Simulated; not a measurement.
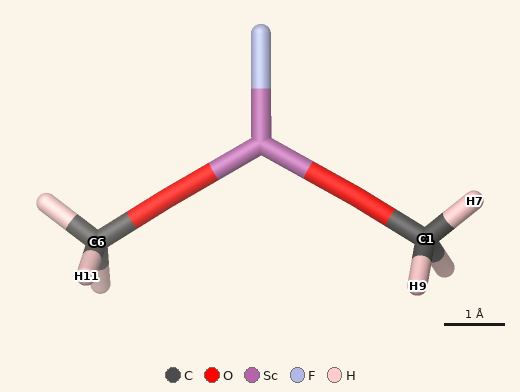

*The input geometry (stick view, seen at a tilt; atoms are numbered from 1 in the order of the input). Sticks mark near contacts.*

Bond lengths as drawn: C–H 1.10 Å, C–O 1.39 Å, F–Sc 1.86 Å and O–Sc 1.86 Å.

**Molecular dynamics of C₂H₆FO₂Sc**

System: C₂H₆FO₂Sc, SMILES C[O][Sc]([F])[O]C.
Method: RKS PBE/6-31G*.

The geometry comes from this level: PBE0-D4/def2-TZVP. Figures and captions count atoms from 1; the log counts them from 0 in places.

### Input file
```yaml
crystal:
  periodic: [false, false, false]
  atoms:
    - {symbol: C, position_ang: [-2.403948, 1.451706, 0.399835]}
    - {symbol: O, position_ang: [-1.447359, 0.475234, 0.627448]}
    - {symbol: Sc, position_ang: [-0.116572, -0.800604, 0.877473]}
    - {symbol: F, position_ang: [-0.291099, -2.048254, 2.249925]}
    - {symbol: O, position_ang: [1.387179, -0.849701, -0.216631]}
    - {symbol: C, position_ang: [2.490386, -0.853763, -1.055188]}
    - {symbol: H, position_ang: [-3.081811, 1.547243, 1.256696]}
    - {symbol: H, position_ang: [-3.008965, 1.209031, -0.482191]}
    - {symbol: H, position_ang: [-1.937110, 2.428853, 0.225237]}
    - {symbol: H, position_ang: [2.187377, -0.971332, -2.102724]}
    - {symbol: H, position_ang: [3.048884, 0.086650, -0.973730]}
    - {symbol: H, position_ang: [3.173030, -1.675072, -0.806150]}
basis:
  gaussian: {orbitals: "6-31G*"}
hamiltonian: {xc: {name: PBE}}
md: {timestep: 0.5 fs, n_steps: 30, ensemble: nve, temperature: 500, initial_velocities: maxwell_boltzmann, seed: 534}
```

Run on 4 threads of Arm Neoverse V2, 23 GiB of memory available, shared host.

Run as:
```bash
dft run in.yaml --threads 4 --pin off --events-out ev --progress --plain --max-ram 11315MiB
```

### Output
```
Functional definition: PBE
  name "PBE"
  cite "Perdew, Burke & Ernzerhof, Phys. Rev. Lett. 77, 3865 (1996) doi:10.1103/PhysRevLett.77.3865"
  parent pbe
  parameter kappa = 0.804
  parameter beta = 0.06672455060314922
  exchange = pbe_x(kappa = kappa, mu = beta*pi^2/3)
  correlation = pbe_c(beta = beta)
1423 factors; their error is unknown
mean field evaluation 1: about -29654.2160 eV, gradient 9.2e1 eV
mean field evaluation 2: about -29268.2445 eV, gradient 4.5e2 eV
mean field evaluation 4: about -29669.3463 eV, gradient 2.1e1 eV
mean field evaluation 8: about -29670.5687 eV, gradient 1.7e-1 eV
mean field evaluation 16: about -29670.4805 eV, gradient 8.9e-4 eV
mean field -29670.48049465 eV, -1090.3700468043 hartree, gradient 2.2e-5 eV, S^2 0.000000; 0 other end points of the search recorded, 0 dependent functions left out
the calculation of the forces begins
reference -29670.48056662 eV, -1090.3700494492 hartree; 32, 32 occupied and 91, 91 virtual orbitals, 1423 factors
md step     0: t =     0.00 fs  T =   500.0 K  F+E_penalty+E_count = -29670.48049465 eV  E_kin = 0.646300 eV  conserved = -29669.83419465 eV  (31 SCF iters)
these checks for a lower state are left out or cut short: starts, cluster_reference, orbital_swaps, neighbouring_geometries, increment
1423 factors; their error is unknown
mean field -29670.48871453 eV, -1090.3703488795 hartree, gradient 2.4e-5 eV, S^2 0.000000; 0 other end points of the search recorded, 0 dependent functions left out
the calculation of the forces begins
reference -29670.48878649 eV, -1090.3703515240 hartree; 32, 32 occupied and 91, 91 virtual orbitals, 1423 factors
md step     1: t =     0.50 fs  T =   506.6 K  F+E_penalty+E_count = -29670.48871453 eV  E_kin = 0.654817 eV  conserved = -29669.83389772 eV  (32 SCF iters)
[... from here on the SCF iterations and repeated set-up lines of each step are left out, up to the last step ...]
md step     2: t =     1.00 fs  T =   482.4 K  F+E_penalty+E_count = -29670.45665507 eV  E_kin = 0.623592 eV  conserved = -29669.83306280 eV  (32 SCF iters)
md step     3: t =     1.50 fs  T =   436.2 K  F+E_penalty+E_count = -29670.39592241 eV  E_kin = 0.563892 eV  conserved = -29669.83203071 eV  (33 SCF iters)
md step     4: t =     2.00 fs  T =   379.7 K  F+E_penalty+E_count = -29670.32188885 eV  E_kin = 0.490851 eV  conserved = -29669.83103739 eV  (32 SCF iters)
md step     5: t =     2.50 fs  T =   324.6 K  F+E_penalty+E_count = -29670.24985357 eV  E_kin = 0.419635 eV  conserved = -29669.83021827 eV  (33 SCF iters)
md step     6: t =     3.00 fs  T =   280.9 K  F+E_penalty+E_count = -29670.19268333 eV  E_kin = 0.363037 eV  conserved = -29669.82964620 eV  (34 SCF iters)
md step     7: t =     3.50 fs  T =   255.4 K  F+E_penalty+E_count = -29670.15946192 eV  E_kin = 0.330099 eV  conserved = -29669.82936295 eV  (33 SCF iters)
md step     8: t =     4.00 fs  T =   251.7 K  F+E_penalty+E_count = -29670.15469454 eV  E_kin = 0.325297 eV  conserved = -29669.82939766 eV  (33 SCF iters)
md step     9: t =     4.50 fs  T =   269.3 K  F+E_penalty+E_count = -29670.17780266 eV  E_kin = 0.348033 eV  conserved = -29669.82976970 eV  (34 SCF iters)
md step    10: t =     5.00 fs  T =   303.6 K  F+E_penalty+E_count = -29670.22286700 eV  E_kin = 0.392389 eV  conserved = -29669.83047770 eV  (34 SCF iters)
md step    11: t =     5.50 fs  T =   346.1 K  F+E_penalty+E_count = -29670.27879810 eV  E_kin = 0.447326 eV  conserved = -29669.83147212 eV  (33 SCF iters)
md step    12: t =     6.00 fs  T =   385.1 K  F+E_penalty+E_count = -29670.33035825 eV  E_kin = 0.497749 eV  conserved = -29669.83260901 eV  (32 SCF iters)
md step    13: t =     6.50 fs  T =   407.8 K  F+E_penalty+E_count = -29670.36068272 eV  E_kin = 0.527078 eV  conserved = -29669.83360490 eV  (33 SCF iters)
md step    14: t =     7.00 fs  T =   403.7 K  F+E_penalty+E_count = -29670.35588378 eV  E_kin = 0.521847 eV  conserved = -29669.83403711 eV  (32 SCF iters)
md step    15: t =     7.50 fs  T =   369.8 K  F+E_penalty+E_count = -29670.31149475 eV  E_kin = 0.478011 eV  conserved = -29669.83348414 eV  (32 SCF iters)
md step    16: t =     8.00 fs  T =   314.5 K  F+E_penalty+E_count = -29670.23840080 eV  E_kin = 0.406544 eV  conserved = -29669.83185723 eV  (31 SCF iters)
md step    17: t =     8.50 fs  T =   258.1 K  F+E_penalty+E_count = -29670.16331133 eV  E_kin = 0.333561 eV  conserved = -29669.82974995 eV  (33 SCF iters)
md step    18: t =     9.00 fs  T =   225.0 K  F+E_penalty+E_count = -29670.11915466 eV  E_kin = 0.290829 eV  conserved = -29669.82832605 eV  (32 SCF iters)
md step    19: t =     9.50 fs  T =   231.5 K  F+E_penalty+E_count = -29670.12771106 eV  E_kin = 0.299206 eV  conserved = -29669.82850497 eV  (33 SCF iters)
md step    20: t =    10.00 fs  T =   275.5 K  F+E_penalty+E_count = -29670.18627405 eV  E_kin = 0.356126 eV  conserved = -29669.83014785 eV  (33 SCF iters)
md step    21: t =    10.50 fs  T =   338.4 K  F+E_penalty+E_count = -29670.26961223 eV  E_kin = 0.437398 eV  conserved = -29669.83221405 eV  (32 SCF iters)
md step    22: t =    11.00 fs  T =   395.7 K  F+E_penalty+E_count = -29670.34511314 eV  E_kin = 0.511441 eV  conserved = -29669.83367188 eV  (32 SCF iters)
md step    23: t =    11.50 fs  T =   428.8 K  F+E_penalty+E_count = -29670.38841175 eV  E_kin = 0.554294 eV  conserved = -29669.83411806 eV  (32 SCF iters)
md step    24: t =    12.00 fs  T =   430.6 K  F+E_penalty+E_count = -29670.39026343 eV  E_kin = 0.556551 eV  conserved = -29669.83371220 eV  (32 SCF iters)
md step    25: t =    12.50 fs  T =   403.9 K  F+E_penalty+E_count = -29670.35489912 eV  E_kin = 0.522072 eV  conserved = -29669.83282726 eV  (33 SCF iters)
md step    26: t =    13.00 fs  T =   358.1 K  F+E_penalty+E_count = -29670.29469740 eV  E_kin = 0.462901 eV  conserved = -29669.83179657 eV  (33 SCF iters)
md step    27: t =    13.50 fs  T =   305.0 K  F+E_penalty+E_count = -29670.22503157 eV  E_kin = 0.394194 eV  conserved = -29669.83083747 eV  (33 SCF iters)
md step    28: t =    14.00 fs  T =   255.8 K  F+E_penalty+E_count = -29670.16067937 eV  E_kin = 0.330608 eV  conserved = -29669.83007124 eV  (34 SCF iters)
md step    29: t =    14.50 fs  T =   219.8 K  F+E_penalty+E_count = -29670.11367756 eV  E_kin = 0.284115 eV  conserved = -29669.82956237 eV  (34 SCF iters)
these checks for a lower state are left out or cut short: starts, cluster_reference, orbital_swaps, neighbouring_geometries, increment
1423 factors; their error is unknown
mean field -29670.09209936 eV, -1090.3557735407 hartree, gradient 1.7e-5 eV, S^2 0.000000; 0 other end points of the search recorded, 0 dependent functions left out
the calculation of the forces begins
reference -29670.09217068 eV, -1090.3557761618 hartree; 32, 32 occupied and 91, 91 virtual orbitals, 1423 factors
1423 factors; their error is unknown
mean field evaluation 256: about -29262.8104 eV, gradient 4.4e2 eV
mean field -29670.09209936 eV, -1090.3557735407 hartree, gradient 1.7e-5 eV, S^2 0.000000; 1 other end points of the search recorded, 0 dependent functions left out
the calculation of the forces begins
reference -29670.09217068 eV, -1090.3557761618 hartree; 32, 32 occupied and 91, 91 virtual orbitals, 1423 factors
md step    30: t =    15.00 fs  T =   203.3 K  F+E_penalty+E_count = -29670.09209936 eV  E_kin = 0.262750 eV  conserved = -29669.82934893 eV  (31 SCF iters)
```

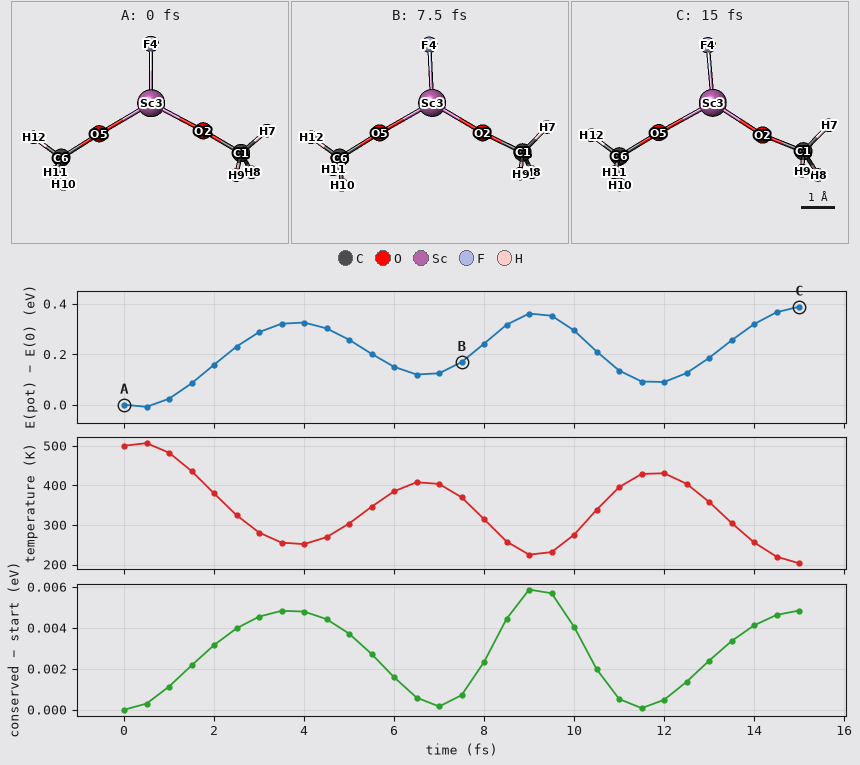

*Frames of the molecular dynamics (ball-and-stick, seen at a tilt) above the curves, on which the letters mark them.*

The trajectory kept here has 31 frames over 15 fs. The temperature starts at 500 K, ranges from 203 to 507 K and averages 313 K over the second half. The potential energy ends 0.388 eV above its first value. The conserved quantity stays within 0.0059 eV. After an unweighted best fit of the last frame on the first, the root-mean-square displacement is 0.14 Å.

```
Total energy: -29670.09217068 eV, -1090.3557761618 hartree
Atom 0 at    -2.460145     1.468525     0.475595 Å, force    -1.468430     0.091893    -1.488704 eV/Å
Atom 1 at    -1.435140     0.515905     0.502499 Å, force    -0.589978     0.441753     0.221044 eV/Å
Atom 2 at    -0.157110    -0.783611     0.903811 Å, force     1.214862     0.114136    -1.245924 eV/Å
Atom 3 at    -0.196269    -2.054166     2.204762 Å, force    -0.231764    -0.269867     0.480556 eV/Å
Atom 4 at     1.387309    -0.906725    -0.207698 Å, force     0.103638     0.049985    -0.148020 eV/Å
Atom 5 at     2.546083    -0.900717    -1.030028 Å, force     0.157021     0.893910     0.068844 eV/Å
Atom 6 at    -3.173134     1.385428     1.348459 Å, force     0.527244    -0.009413    -0.340853 eV/Å
Atom 7 at    -3.179736     1.334569    -0.504867 Å, force     1.589331     0.297725     1.844441 eV/Å
Atom 8 at    -2.052540     2.527347     0.454122 Å, force    -0.265491    -0.757588    -0.052250 eV/Å
Atom 9 at     2.305200    -0.990402    -2.129994 Å, force    -0.170619     0.092349     0.581747 eV/Å
Atom 10 at     3.107371     0.144041    -0.929289 Å, force    -0.618198    -1.967931     0.008056 eV/Å
Atom 11 at     3.204813    -1.803425    -0.805860 Å, force    -0.247617     1.023049     0.071064 eV/Å
Dipole moment:    -0.063088     0.271224    -0.118845 e Å
```

### Trajectory as extended XYZ (Å, eV, eV/Å), 8 of the 31 frames kept, from step=0 to step=30
```
12
Properties=species:S:1:pos:R:3:forces:R:3 step=0 time_fs=0.0 energy=-29670.48049 temperature=500.0
C    -2.4039    1.4517    0.3998    0.0382  -0.0370   0.0238
O    -1.4474    0.4752    0.6274    0.2998  -0.3333   0.0856
Sc   -0.1166   -0.8006    0.8775   -0.0355  -0.2571   0.2834
F    -0.2911   -2.0483    2.2499    0.0352   0.2566  -0.2822
O     1.3872   -0.8497   -0.2166   -0.3576  -0.0120   0.2853
C     2.4904   -0.8538   -1.0552   -0.0411  -0.0095   0.0398
H    -3.0818    1.5472    1.2567   -0.2827   0.0717   0.3019
H    -3.0090    1.2090   -0.4822   -0.2462  -0.0614  -0.3245
H    -1.9371    2.4289    0.2252    0.1369   0.3851  -0.0710
H     2.1874   -0.9713   -2.1027   -0.0759  -0.0421  -0.4055
H     3.0489    0.0867   -0.9737    0.2359   0.3405   0.0039
H     3.1730   -1.6751   -0.8062    0.2932  -0.3015   0.0594
12
Properties=species:S:1:pos:R:3:forces:R:3 step=4 time_fs=2.0 energy=-29670.32189 temperature=379.7
C    -2.4106    1.4574    0.4155   -0.8127  -0.2284  -1.5673
O    -1.4440    0.4773    0.6098    0.0202   0.1221   0.0918
Sc   -0.1232   -0.7979    0.8817    0.1229  -0.2887   0.1633
F    -0.2778   -2.0489    2.2432   -0.0146   0.1717  -0.1536
O     1.3803   -0.8562   -0.2103    0.4433  -0.1050  -0.3368
C     2.4996   -0.8660   -1.0632    0.8842   1.1371   0.8545
H    -3.0858    1.5206    1.2986   -0.0658   0.0341  -0.2858
H    -3.0425    1.1907   -0.5622    0.8513   0.6036   1.7382
H    -1.9530    2.4698    0.2463   -0.1774  -0.3970   0.0460
H     2.1891   -0.9700   -2.1237    0.1698   0.0111   0.1092
H     3.1127    0.1249   -0.9310   -0.9263  -1.2186  -0.4009
H     3.2322   -1.6735   -0.7828   -0.4949   0.1581  -0.2586
12
Properties=species:S:1:pos:R:3:forces:R:3 step=9 time_fs=4.5 energy=-29670.17780 temperature=269.3
C    -2.4223    1.4635    0.4283   -0.7765  -0.2995  -1.5244
O    -1.4398    0.4804    0.5880   -0.2445   0.5204   0.1132
Sc   -0.1314   -0.7948    0.8871    0.3336  -0.2566  -0.0613
F    -0.2613   -2.0492    2.2343   -0.0754   0.0342   0.0367
O     1.3734   -0.8648   -0.2035    1.0885  -0.1700  -0.8238
C     2.5147   -0.8763   -1.0692    0.7357   1.2349   1.3004
H    -3.0936    1.4893    1.3346    0.1300   0.0520  -0.6956
H    -3.0417    1.1990   -0.5726    0.8259   0.6938   2.0188
H    -1.9821    2.4994    0.2753   -0.2401  -0.7381   0.1216
H     2.2008   -0.9680   -2.1426    0.3287   0.0126   0.5375
H     3.1443    0.1112   -0.8993   -1.1892  -1.2602  -0.5969
H     3.2789   -1.6640   -0.7677   -0.9168   0.1765  -0.4260
12
Properties=species:S:1:pos:R:3:forces:R:3 step=13 time_fs=6.5 energy=-29670.36068 temperature=407.8
C    -2.4343    1.4674    0.4333    0.0709  -0.3949  -0.2075
O    -1.4370    0.4841    0.5709   -0.2858   0.5914   0.1460
Sc   -0.1376   -0.7925    0.8914    0.5144  -0.1579  -0.3232
F    -0.2482   -2.0493    2.2273   -0.1205  -0.0919   0.2021
O     1.3706   -0.8720   -0.2002    1.2283  -0.1754  -0.9092
C     2.5294   -0.8803   -1.0696   -0.5040   0.4456   1.2683
H    -3.0954    1.4664    1.3358   -0.0014   0.0769  -0.4413
H    -3.0074    1.2342   -0.4985   -0.1753   0.2231   0.4431
H    -2.0148    2.4939    0.3033    0.0506  -0.2531   0.1128
H     2.2233   -0.9659   -2.1370    0.2128  -0.0482   0.3288
H     3.1210    0.0489   -0.8982   -0.4173   0.1589  -0.3689
H     3.2795   -1.6500   -0.7729   -0.5727  -0.3745  -0.2509
12
Properties=species:S:1:pos:R:3:forces:R:3 step=17 time_fs=8.5 energy=-29670.16331 temperature=258.1
C    -2.4458    1.4700    0.4380    1.7990  -0.3268   2.2419
O    -1.4349    0.4893    0.5542   -0.3205   0.5731   0.1555
Sc   -0.1434   -0.7904    0.8954    0.7065  -0.0450  -0.6085
F    -0.2354   -2.0497    2.2206   -0.1590  -0.2032   0.3471
O     1.3708   -0.8797   -0.1991    1.1408  -0.1505  -0.8382
C     2.5422   -0.8830   -1.0659   -2.2550  -1.0187   1.0579
H    -3.0979    1.4464    1.3213   -0.2955   0.0564   0.1686
H    -2.9830    1.2766   -0.4131   -1.9462  -0.5645  -2.5634
H    -2.0453    2.4796    0.3356    0.4200   0.4885   0.0775
H     2.2534   -0.9657   -2.1200   -0.0642  -0.1190  -0.2154
H     3.0841   -0.0044   -0.9103    0.9252   2.2599   0.1149
H     3.2591   -1.6505   -0.7872    0.0488  -0.9502   0.0621
12
Properties=species:S:1:pos:R:3:forces:R:3 step=21 time_fs=10.5 energy=-29670.26961 temperature=338.4
C    -2.4522    1.4714    0.4489    1.3178  -0.6214   1.1038
O    -1.4336    0.4959    0.5378   -0.4437   0.5898   0.1618
Sc   -0.1485   -0.7884    0.8989    0.9007   0.0301  -0.8564
F    -0.2229   -2.0504    2.2147   -0.1892  -0.2738   0.4441
O     1.3737   -0.8878   -0.2000    0.9333  -0.1188  -0.7241
C     2.5484   -0.8885   -1.0587   -1.9964  -0.5191   1.1840
H    -3.1111    1.4283    1.3127   -0.4114  -0.0069   0.5699
H    -3.0245    1.3009   -0.4124   -1.2667  -0.3686  -1.7738
H    -2.0608    2.4820    0.3709    0.4700   0.6113   0.0453
H     2.2813   -0.9698   -2.1104   -0.2929  -0.1257  -0.5091
H     3.0772    0.0192   -0.9197    0.7538   1.5205   0.1572
H     3.2390   -1.6848   -0.7997    0.2246  -0.7175   0.1974
12
Properties=species:S:1:pos:R:3:forces:R:3 step=26 time_fs=13.0 energy=-29670.29470 temperature=358.1
C    -2.4554    1.4706    0.4662   -0.8294  -0.3840  -1.4789
O    -1.4336    0.5061    0.5179   -0.6219   0.6095   0.1910
Sc   -0.1539   -0.7858    0.9022    1.1108   0.0679  -1.0887
F    -0.2078   -2.0521    2.2086   -0.2160  -0.2926   0.4878
O     1.3804   -0.8982   -0.2035    0.5690  -0.0488  -0.5020
C     2.5481   -0.8969   -1.0445   -0.3023   0.9539   0.8485
H    -3.1464    1.4053    1.3286    0.0754  -0.0403   0.1291
H    -3.1305    1.3152   -0.4878    1.0528   0.2470   1.3086
H    -2.0578    2.5116    0.4172    0.0271  -0.2740  -0.0078
H     2.3011   -0.9810   -2.1215   -0.2731  -0.0011   0.0551
H     3.1013    0.1129   -0.9245   -0.4316  -1.3065  -0.0455
H     3.2228   -1.7592   -0.8059   -0.1608   0.4689   0.1026
12
Properties=species:S:1:pos:R:3:forces:R:3 step=30 time_fs=15.0 energy=-29670.09210 temperature=203.3
C    -2.4601    1.4685    0.4756   -1.4684   0.0919  -1.4887
O    -1.4351    0.5159    0.5025   -0.5900   0.4418   0.2210
Sc   -0.1571   -0.7836    0.9038    1.2149   0.1141  -1.2459
F    -0.1963   -2.0542    2.2048   -0.2318  -0.2699   0.4806
O     1.3873   -0.9067   -0.2077    0.1036   0.0500  -0.1480
C     2.5461   -0.9007   -1.0300    0.1570   0.8939   0.0688
H    -3.1731    1.3854    1.3485    0.5272  -0.0094  -0.3409
H    -3.1797    1.3346   -0.5049    1.5893   0.2977   1.8444
H    -2.0525    2.5273    0.4541   -0.2655  -0.7576  -0.0522
H     2.3052   -0.9904   -2.1300   -0.1706   0.0923   0.5817
H     3.1074    0.1440   -0.9293   -0.6182  -1.9679   0.0081
H     3.2048   -1.8034   -0.8059   -0.2476   1.0230   0.0711
```

### Key numbers

| quantity | value |
| --- | --- |
| outcome | finished |
| mean temperature over the second half | 313 K |
| trajectory | 30 steps, 15 fs |
| ensemble | nve |
| temperature in the input | 500 K |
| time step | 0.5 fs |
| potential energy (last step) | −29670.0922 eV |
| SCF solution under orbital rotations (last step) | stable |
| largest force (length of the vector) (last step) | 2.453 eV/Å |
| dipole moment (last step) | 1.45 D |
| wall time | 57 s (CPU time 3.6 min) |
| peak memory | 0.19 GiB |

### Notes

So short a trajectory is not equilibrated.
